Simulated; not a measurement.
## Collinear magnetic orders of MnSb

Does MnSb prefer parallel or opposed moments?

Calculated with an electronic-structure code; LDA; plane-wave spin-polarised DFT, collinear, default PAW files, self-consistent single point.

The database entry behind the starting cell differs from later determinations by our own check (a about 0.5 % long), so it need not match the best structure at ambient conditions.

### 1. The structure

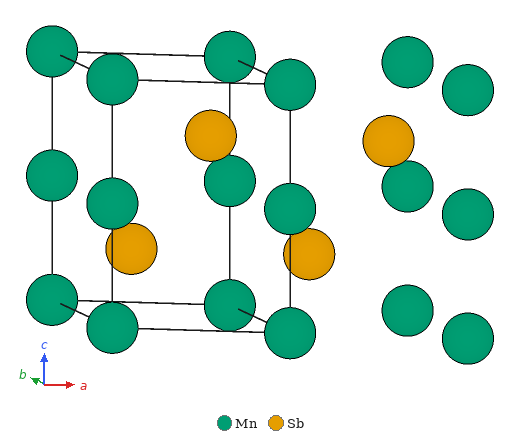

The cell as given, slightly off an axis (manganese teal, antimony orange). 2×1×1 cells are drawn. Some periodic images of atoms are drawn too.

### 2. Start 1: ferro ++

A self-consistent run from these starting moments shows which magnetic state they lead to.

All moments start parallel, the simplest order.

Contents of input.yaml:

```yaml
crystal:
  lattice:
    - [4.15, 0.0, 0.0]
    - [-2.075, 3.5940054257, 0.0]
    - [0.0, 0.0, 5.78]
  atoms:
    - { symbol: Mn, position: [0.0, 0.0, 0.0], spin: 3.5 }
    - { symbol: Mn, position: [0.0, 0.0, 0.5], spin: 3.5 }
    - { symbol: Sb, position: [0.3333333333, 0.6666666667, 0.25] }
    - { symbol: Sb, position: [0.6666666667, 0.3333333333, 0.75] }
magnetization:
  spin_polarized: true
kpoints:
  mp_grid: { grid: [12, 12, 8] }
hamiltonian:
  xc: lda
scf:
  occupations: { method: fermi_dirac, width: 0.15 }
  lower_state_search: "off"
checkpoint:
  write: ground.run
  compress: false
  write_wavefunctions: false
  write_every: 100000
```

The run is started by

```console
$ dft run input.yaml --threads 2 --pin off --max-ram 5120MiB --backend cpu --events-out ev --progress --plain --runs-dir out
```

Numbers of over 12 decimals in the logs are rounded to 6 here.

The program printed:

```text
band count auto-derived: 42 (N_el = 60.0; filled up to band 30; 41 by the electrons, moments and atoms)
Engine: dft, aarch64-unknown-linux-gnu
Pseudopotentials: kind: paw
Pseudopotential: Mn, paw, valence charge 15, recommended cutoff 420 eV (normal), Mn.paw
Pseudopotential: Sb, paw, valence charge 15, recommended cutoff 420 eV (normal), Sb.paw
Functional definition: SPW92
  exchange = slater_x
  correlation = pw_c
Crystal: 4 atoms, lattice volume = 86.209 Å³
Basis set: ecut = 420 eV, 1657 PW (Γ)
Bands: 42, of which v1, the nominal top of the filled ones, is band 30 counted from 1 (29 counted from 0)
Symmetry: 24 space group operations
Space group: P63/mmc (ITA 194), of the structure as read, at distance tolerance 4.4e-5 Å
Magnetic group: BNS 194.263 (UNI 1493), of the structure as read, at distance tolerance 4.4e-5 Å
k-points: 95 of 1152
Non-local potential: Mn, projectors of the file, l = 0: 3, l = 1: 2, l = 2: 3, l = 3: 1
Non-local potential: Sb, projectors of the file, l = 0: 2, l = 1: 2, l = 2: 2, l = 3: 2
PAW form: soft (Blöchl's): semilocal exchange-correlation on the pseudo side does not see the compensation charge
PAW frozen core: Mn, regenerated for the run's functional, and the local potential with it (the file was generated under x = pbe(κ = 0.804, μ = 0.219515), c = pbe(β = 0.066725))
PAW frozen core: Sb, regenerated for the run's functional, and the local potential with it (the file was generated under x = pbe(κ = 0.804, μ = 0.219515), c = pbe(β = 0.066725))
PAW one-centre angular grid: Mn, 590 points (default); XC on 64 Gauss nodes
PAW one-centre angular grid: Sb, 590 points (default); XC on 64 Gauss nodes
Initial density: superposition of atomic densities (chi_scale 0.1, normalization cell)
Starting moments: Σ|m| = 7 μB on 2 of 4 sites
Initial wavefunctions: pseudopotential atomic-orbital guess
Functional: x = slater, c = lda
SCF iter   1: F=—  HF=-20354.238573 eV  |F-HF|=—  |Δ(HF+E_count)|=         —  Δρ=4.74e-2 (↑2.98e-2 ↓4.74e-2)  dr2=7.02e0  dr2_m=1.44e-1  M=5.850 μB ∫|m|=6.512 μB  β_m=0.30  ethr=3.10e-3  ⟨swp⟩=7.8  Hψ=33354  notcnv=0  defer=16
preconditioner: auto → Kerker (q_TF=auto, 2.568 Å⁻¹)  [metal: Δε(μ)=0.016 eV  Ē_g=7.734 eV  σ=0.150 eV  W_gap=0.03  n_scr=22 (ndim 8)  ℏωp=19.6 eV  f_vac=0.000  D(μ)=3.50/eV (n_scr^D=22)]
spin=Collinear: Kerker preconditioning applied to the charge; magnetization (m = ρ↑ − ρ↓) channel mixes plain (no charge-response kernel on spin).
SCF iter   2: F=—  HF=-20353.520550 eV  |F-HF|=—  |Δ(HF+E_count)|=   7.18e-1  Δρ=1.57e-2 (↑1.57e-2 ↓1.29e-2)  dr2=5.54e-1  dr2_m=5.02e-2  M=6.298 μB ∫|m|=6.923 μB  β_m=0.30  ethr=3.10e-3  ⟨swp⟩=2.8  Hψ=13068  notcnv=0  defer=301
Mixer restart at iter 2: flushing history
spin-set hold released at iteration 2 (the charge has settled, or the pull on large starting moments outlasts its swing): the magnetisation degrees of freedom join the quasi-Newton model from the next iteration; the mixer history was flushed
SCF iter   3: F=—  HF=-20353.432804 eV  |F-HF|=—  |Δ(HF+E_count)|=   8.77e-2  Δρ=9.91e-3 (↑8.78e-3 ↓9.91e-3)  dr2=4.17e-1  dr2_m=2.19e-2  M=6.274 μB ∫|m|=6.926 μB  β_m=0.52  ethr=9.23e-4  ⟨swp⟩=2.1  Hψ=10056  notcnv=0  defer=275
SCF iter   4: F=—  HF=-20353.355991 eV  |F-HF|=—  |Δ(HF+E_count)|=   7.68e-2  Δρ=7.77e-3 (↑7.40e-3 ↓7.77e-3)  dr2=1.49e-1  dr2_m=2.81e-3  M=6.354 μB ∫|m|=7.019 μB  β_m=0.52  ethr=6.95e-4  ⟨swp⟩=2.0  Hψ=8943  notcnv=0  defer=275
SCF iter   5: F=—  HF=-20353.322172 eV  |F-HF|=—  |Δ(HF+E_count)|=   3.38e-2  Δρ=3.40e-3 (↑1.98e-3 ↓3.40e-3)  dr2=1.72e-2  dr2_m=3.24e-3  M=6.364 μB ∫|m|=7.061 μB  β_m=0.76  ethr=2.48e-4  ⟨swp⟩=2.1  Hψ=12694  notcnv=0  defer=263
SCF iter   6: F=—  HF=-20353.319245 eV  |F-HF|=—  |Δ(HF+E_count)|=   2.93e-3  Δρ=1.47e-3 (↑1.47e-3 ↓5.92e-4)  dr2=3.99e-3  dr2_m=1.95e-4  M=6.393 μB ∫|m|=7.101 μB  β_m=0.88  ethr=2.86e-5  ⟨swp⟩=2.0  Hψ=9706  notcnv=0  defer=263
SCF iter   7: F=—  HF=-20353.319003 eV  |F-HF|=—  |Δ(HF+E_count)|=   2.41e-4  Δρ=5.70e-4 (↑5.70e-4 ↓4.05e-4)  dr2=8.19e-4  dr2_m=7.00e-6  M=6.404 μB ∫|m|=7.113 μB  β_m=0.94  ethr=6.66e-6  ⟨swp⟩=1.1  Hψ=7757  notcnv=0  defer=263
SCF iter   8: F=—  HF=-20353.318912 eV  |F-HF|=—  |Δ(HF+E_count)|=   9.18e-5  Δρ=1.83e-4 (↑1.83e-4 ↓1.54e-4)  dr2=9.86e-5  dr2_m=3.73e-7  M=6.410 μB ∫|m|=7.119 μB  β_m=0.97  ethr=1.36e-6  ⟨swp⟩=2.0  Hψ=8946  notcnv=0  defer=263
SCF iter   9: F=—  HF=-20353.318905 eV  |F-HF|=—  |Δ(HF+E_count)|=   6.20e-6  Δρ=3.12e-5 (↑3.12e-5 ↓2.28e-5)  dr2=9.74e-7  dr2_m=3.87e-7  M=6.408 μB ∫|m|=7.117 μB  β_m=0.99  ethr=1.64e-7  ⟨swp⟩=1.2  Hψ=7860  notcnv=0  defer=261
SCF iter  10: F=—  HF=-20353.318905 eV  |F-HF|=—  |Δ(HF+E_count)|=   1.60e-7  Δρ=2.00e-5 (↑6.43e-6 ↓2.00e-5)  dr2=7.57e-7  dr2_m=4.97e-8  M=6.408 μB ∫|m|=7.117 μB  β_m=0.99  ethr=1.62e-9  ⟨swp⟩=2.0  Hψ=11472  notcnv=0  defer=261
SCF iter  11: F=-20353.318905 eV  HF=-20353.318905 eV  |F-HF|=1.38e-8  |Δ(HF+E_count)|=   9.34e-8  Δρ=3.14e-6 (↑3.14e-6 ↓2.36e-6)  dr2=1.82e-8  dr2_m=5.09e-10  M=6.408 μB ∫|m|=7.117 μB  ethr=1.67e-10  ⟨swp⟩=2.0  Hψ=20982  notcnv=0
SCF 1 converged in 11 iterations: F = -20353.318905 eV  dr2 = 1.82e-8
  greatest PAW one-centre occupation: 1.003 electrons in one spin orbital (limit 2), on the Mn atom at site 1 (counted from 0), in its partial waves of l = 1
SCF converged after 11 iterations
Magnetization: 6.4081 μB (33.2040 up, 26.7960 down)
Absolute magnetization: 7.1223 μB (∫|ρ↑−ρ↓|, with the PAW one-centre terms)
Spin contamination: 0.2711 ħ² per cell (⟨S²⟩ above its minimum at these occupations)
Per-site moments (μB) at R_I (Å): [(3.250391, 1.154179), (3.250391, 1.154179), (-0.106997, 1.154179), (-0.106997, 1.154179)]
Free energy (F): -20353.318905 eV
Harris-Foulkes:  -20353.318905 eV  (|F-HF|=1.38e-8)
Internal energy: -20353.099962 eV  (E = F + TS)
E sigma→0 (E₀):  -20353.209434 eV
Entropy (-TS):   -0.218944 eV (-54.736 meV/atom)
Fermi energy:    11.636370 eV
--- Per-component energies (eV) ---
  E_band       = -847.821934
  E_kinetic    = 1023.206222
  E_local      = -7431.631173  (includes V_loc(G=0)·N_el)
  E_nonlocal   = 1237.598964
  E_hartree    = 3204.593029
  E_xc         = -498.103849
  E_vxc        = -480.910336  (∫ρ·V_xc dr)
  E_paw        = -11348.473985  (= ΣΔE_a)
  E_vpaw       = -1605.282813  (= ΣTr[D̂ρ^β])
  E_aug_tail   = -0.000024  (compensation charges beyond the density's cutoff)
  E_ewald      = -6542.174698
  E_core_change = 1.885553  (= ΣΔE_core)
  E_smearing   = -0.218944  (= −TS)
  E_closure    = -0.000000  (closes the sum)
  Σ components = -20353.318905   (vs F -20353.318905, Δ=0.00e0)
```

Wall time 16 s (2 threads of Arm Neoverse V2, shared host); peak memory 0.67 GiB; 31 s of CPU time.

In the SCF lines HF is the Harris–Foulkes energy and dr2 the Hartree energy of the density residual, in eV; the loop may stop once dr2 is under the threshold and the program's other checks hold. Hψ counts applications of the Hamiltonian.

Site moment by atom:

| atom | site moment (μB) |
| --- | --- |
| Mn1 | 3.25 |
| Mn2 | 3.25 |
| Sb3 | -0.11 |
| Sb4 | -0.11 |

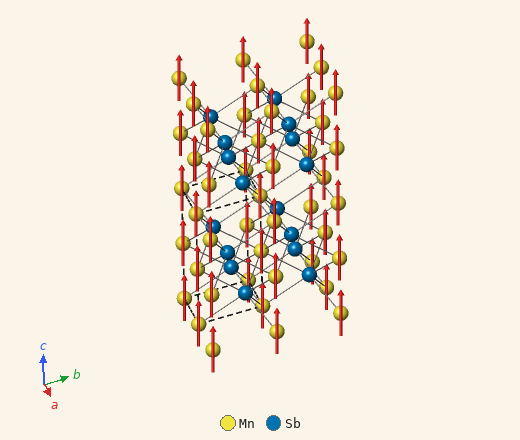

Site moment as arrows, the longest 3.25 μB. Up and down stand for the sign. Arrows give size and sign along the axis of quantisation, drawn up and down the page. Bonds to atoms that aren't drawn are left out. 2×2×2 cells are drawn. Some periodic images of atoms are drawn too.

The run ends ferromagnetic, with moments up to 3.25 μB.

### 3. Start 2: antiferro q=(0,1/2,0) +−−+

Wavevectors q are in fractions of the reciprocal vectors of the first cell as typed.

Now an order with opposed moments, at the same cutoff and smearing.

This order needs a doubled cell of 8 atoms.

input.yaml, the sections that differ from step 2:

```yaml
crystal:
  lattice:
    - [4.15, 0.0, 0.0]
    - [-4.15, 7.1880108514, 0.0]
    - [0.0, 0.0, 5.78]
  atoms:
    - { symbol: Mn, position: [0.0, 0.0, 0.0], spin: 3.5 }
    - { symbol: Mn, position: [0.0, 0.5, 0.0], spin: -3.5 }
    - { symbol: Mn, position: [0.0, 0.0, 0.5], spin: -3.5 }
    - { symbol: Mn, position: [0.0, 0.5, 0.5], spin: 3.5 }
    - { symbol: Sb, position: [0.3333333333, 0.3333333334, 0.25] }
    - { symbol: Sb, position: [0.3333333333, 0.8333333333, 0.25] }
    - { symbol: Sb, position: [0.6666666667, 0.1666666666, 0.75] }
    - { symbol: Sb, position: [0.6666666667, 0.6666666666, 0.75] }
kpoints:
  mp_grid: { grid: [12, 6, 8] }
# magnetization, hamiltonian, scf, checkpoint: as in step 2
```

The program printed:

```text
[...]
Crystal: 8 atoms, lattice volume = 172.419 Å³
Basis set: ecut = 420 eV, 3343 PW (Γ)
Bands: 82, of which v1, the nominal top of the filled ones, is band 60 counted from 1 (59 counted from 0)
Symmetry: 8 space group operations
[...]
k-points: 125 of 576
[...]
Starting moments: Σ|m| = 14 μB on 4 of 8 sites
Starting magnetic order: antiferromagnet; a translation exchanges its spin sublattices: spin-degenerate at every k-point
[...]
SCF iter   1: F=—  HF=-40708.000781 eV  |F-HF|=—  |Δ(HF+E_count)|=         —  Δρ=4.01e-2 (↑4.01e-2 ↓4.01e-2)  dr2=1.39e1  dr2_m=3.43e-1  M=0.000 μB ∫|m|=12.813 μB  β_m=0.30  ethr=3.10e-3  ⟨swp⟩=5.2  Hψ=37455  notcnv=0  defer=269
[...]
SCF iter  11: F=-40706.260055 eV  HF=-40706.260055 eV  |F-HF|=4.03e-9  |Δ(HF+E_count)|=   1.65e-8  Δρ=1.55e-6 (↑1.55e-6 ↓1.55e-6)  dr2=8.61e-9  dr2_m=7.65e-10  M=0.000 μB ∫|m|=13.871 μB  ethr=8.33e-11  ⟨swp⟩=3.0  Hψ=21581  notcnv=0
SCF 1 converged in 11 iterations: F = -40706.260055 eV  dr2 = 8.61e-9
[...]
SCF converged after 11 iterations
Magnetization: 0.0000 μB (60.0000 up, 60.0000 down)
Absolute magnetization: 13.8897 μB (∫|ρ↑−ρ↓|, with the PAW one-centre terms)
[...]
Per-site moments (μB) at R_I (Å): [(3.209511, 1.154179), (-3.209511, 1.154179), (-3.209511, 1.154179), (3.209511, 1.154179), (1.2337771067504057e-17, 1.154179), (1.3232179543571413e-16, 1.154179), (-1.5575516458075442e-17, 1.154179), (-1.0506605032266528e-16, 1.154179)]
Free energy (F): -40706.260055 eV
[...]
Internal energy: -40705.720725 eV  (E = F + TS)
E sigma→0 (E₀):  -40705.990390 eV
Entropy (-TS):   -0.539330 eV (-67.416 meV/atom)
Fermi energy:    11.615266 eV
[...]
```

Run time: 49 s. Hardware: 2 threads; peak memory 1.9 GiB.

Site moment by atom:

| atom | site moment (μB) |
| --- | --- |
| Mn1 | 3.21 |
| Mn2 | -3.21 |
| Mn3 | -3.21 |
| Mn4 | 3.21 |
| Sb5 | 0.00 |
| Sb6 | 0.00 |
| Sb7 | 0.00 |
| Sb8 | 0.00 |

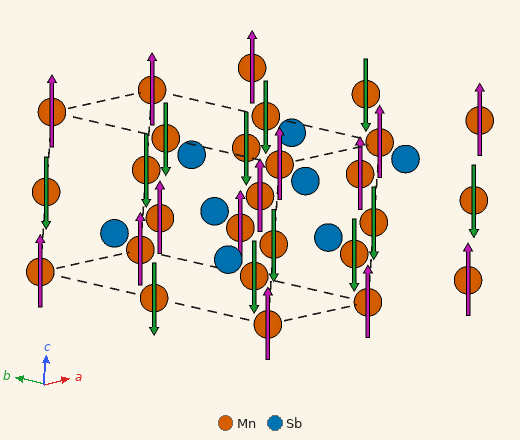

Site moment as arrows, the longest 3.21 μB. Up and down stand for the sign. Arrows give size and sign along the axis of quantisation, drawn up and down the page. The two directions have two colours. 2×1×1 cells are drawn. Some periodic images of atoms are drawn too.

The run ends antiferromagnetic, with moments up to 3.21 μB, 47.2 meV an atom above the first run in free energy.

### 4. Run 3 (antiferro q=(0,1/2,1/2) +−+−)

A self-consistent run from these starting moments shows which magnetic state they lead to.

The cell is doubled to 8 atoms to hold this order.

This run holds the same structure in another cell (c 5.780 → 7.116 Å, α 90.0 → 54.3°, β 90.0 → 107.0°).

input.yaml, the sections that differ from step 3:

```yaml
crystal:
  lattice:
    - [4.15, 0.0, 0.0]
    - [-4.15, 7.1880108514, 0.0]
    - [-2.075, 3.5940054257, 5.78]
  atoms:
    - { symbol: Mn, position: [0.0, 0.0, 0.0], spin: 3.5 }
    - { symbol: Mn, position: [0.0, 0.5, 0.0], spin: -3.5 }
    - { symbol: Mn, position: [0.0, 0.75, 0.5], spin: 3.5 }
    - { symbol: Mn, position: [0.0, 0.25, 0.5], spin: -3.5 }
    - { symbol: Sb, position: [0.3333333333, 0.2083333333, 0.25] }
    - { symbol: Sb, position: [0.3333333333, 0.7083333333, 0.25] }
    - { symbol: Sb, position: [0.6666666667, 0.7916666666, 0.75] }
    - { symbol: Sb, position: [0.6666666667, 0.2916666666, 0.75] }
kpoints:
  mp_grid: { grid: [14, 7, 14] }
# magnetization, hamiltonian, scf, checkpoint: as in step 3
```

The program printed:

```text
[...]
Crystal: 8 atoms, lattice volume = 172.419 Å³
Basis set: ecut = 420 eV, 3353 PW (Γ)
Bands: 82, of which v1, the nominal top of the filled ones, is band 60 counted from 1 (59 counted from 0)
Symmetry: 4 space group operations
[...]
k-points: 228 of 1372 (time reversal used)
[...]
Starting moments: Σ|m| = 14 μB on 4 of 8 sites
[...]
Per-site moments (μB) at R_I (Å): [(3.129026, 1.154179), (-3.129026, 1.154179), (3.129026, 1.154179), (-3.129026, 1.154179), (0.026621, 1.154179), (-0.026621, 1.154179), (-5.707619127077251e-17, 1.154179), (4.7986232536990974e-17, 1.154179)]
Free energy (F): -40706.282580 eV
[...]
Internal energy: -40705.725502 eV  (E = F + TS)
E sigma→0 (E₀):  -40706.004041 eV
Entropy (-TS):   -0.557078 eV (-69.635 meV/atom)
Fermi energy:    11.563778 eV
[...]
[key lines of the parts left out:]
SCF converged after 11 iterations
Magnetization: 0.0000 μB (60.0000 up, 60.0000 down)
```

The job ended after 2.1 min (2 threads; peak memory 3.1 GiB).

Site moment by atom:

| atom | site moment (μB) |
| --- | --- |
| Mn1 | 3.13 |
| Mn2 | -3.13 |
| Mn3 | 3.13 |
| Mn4 | -3.13 |
| Sb5 | 0.03 |
| Sb6 | -0.03 |
| Sb7 | 0.00 |
| Sb8 | 0.00 |

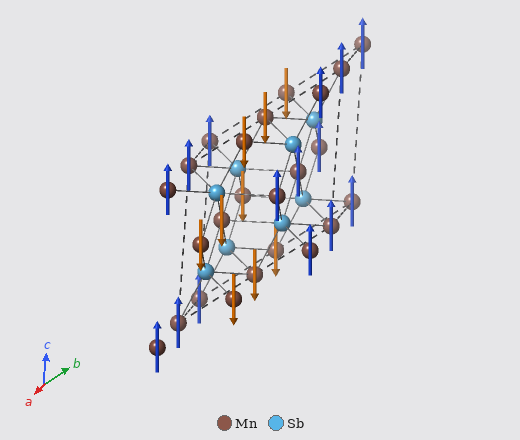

Site moment as arrows, the longest 3.13 μB. Up and down stand for the sign. Arrows give size and sign along the axis of quantisation, drawn up and down the page. The two directions have two colours. Bonds to atoms that aren't drawn are left out. 2×1×1 cells are drawn. Some periodic images of atoms are drawn too.

The run ends antiferromagnetic, with moments up to 3.13 μB, 44.4 meV an atom above the first run in free energy.

(Continued in part 2 of 2.)

[Logs and program files are shortened in this print: banners, set-up blocks, solver, clock and traceback lines can be left out without a mark of their own.]

[Logs are printed without paths, hosts, clocks, repeated set-up lines and the standing remarks that a program may print on its own settings, such as how far it seeks lower states.]

[Hosts, paths, dates, database ids (printed as entryN), source tags and the programs' standing remarks are cut or masked in the printed files.]

[Where a cell is said to come from a database of computed structures, the database is the Materials Project.]
